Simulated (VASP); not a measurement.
# Band structure of CdS, by element

Greenockite (CdS) in the hexagonal space group P6₃mc, with a = 4.076 Å and c = 6.644 Å. Computed with LDA and spin–orbit coupling in VASP (5 × 5 × 3 k-points). The size of the dots shows how much of each state lies on each element, as shares of the weight projected on atoms.

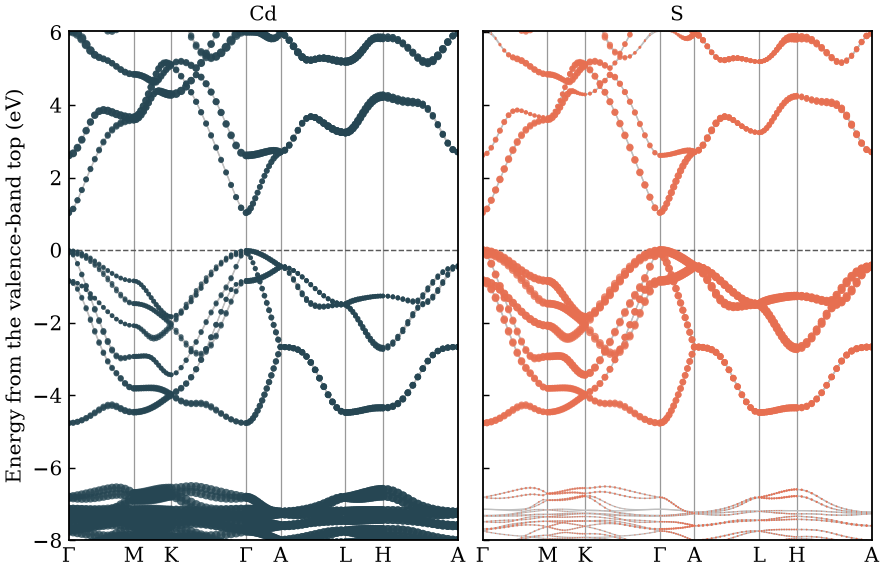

At the valence-band top, at Γ, 78 % of the weight lies on S and 22 % on Cd. At the conduction-band bottom, at Γ, 52 % of the weight lies on Cd and 48 % on S. Both band edges lie at Γ on this path. The gap is 1.03 eV and direct on this path, to within 0.01 eV. Gaps from LDA tend to fall short of measured ones, often by a third or more.

Measured cost: 71 s on 4 MPI ranks of Intel Xeon 6975P-C (Granite Rapids), shared host (VASP, SCF and bands, LDA, spin-orbit, CdS, 4 atoms, k-mesh 5×5×3, cutoff 400 eV).
